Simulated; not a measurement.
# Bands of MoSe₂ along high-symmetry lines, by element

Two layers of MoSe₂, a = 3.288 Å in the plane. Computed with PBE and spin–orbit coupling (a plane-wave cutoff of 420 eV and 12 × 12 × 1 k-points). The size of the dots shows how much of each state lies on each element, as shares of the weight projected on atoms.

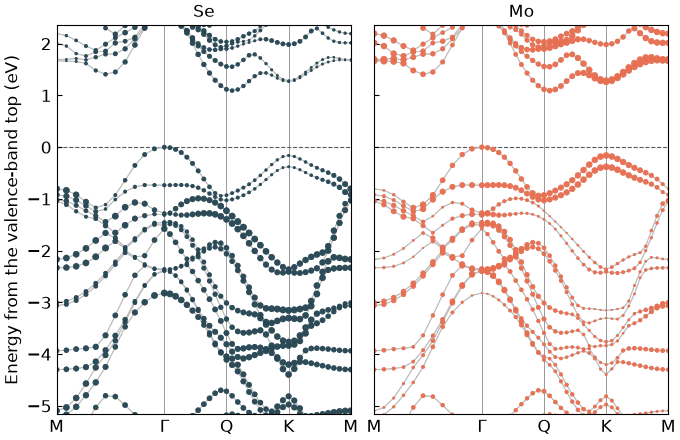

At the valence-band top, at Γ, 56 % of the weight lies on Mo and 44 % on Se. At the conduction-band bottom, between Q and K (about 9 % of the way from Q), 61 % of the weight lies on Mo and 39 % on Se. On the lines shown, the highest filled state is at Γ, the lowest empty one between Q and K (about 9 % of the way from Q). The gap between them is 1.09 eV and indirect; the smallest vertical gap is 1.42 eV, at K. PBE as a rule gives too small a gap, so the measured one is probably larger.

The run (SCF and bands, PBE+D3(BJ), spin-orbit, MoSe2, 6 atoms, k-mesh 12×12×1, cutoff 420 eV) took 49 s on 4 threads of Intel Xeon at 2.60GHz (Ice Lake), shared host.
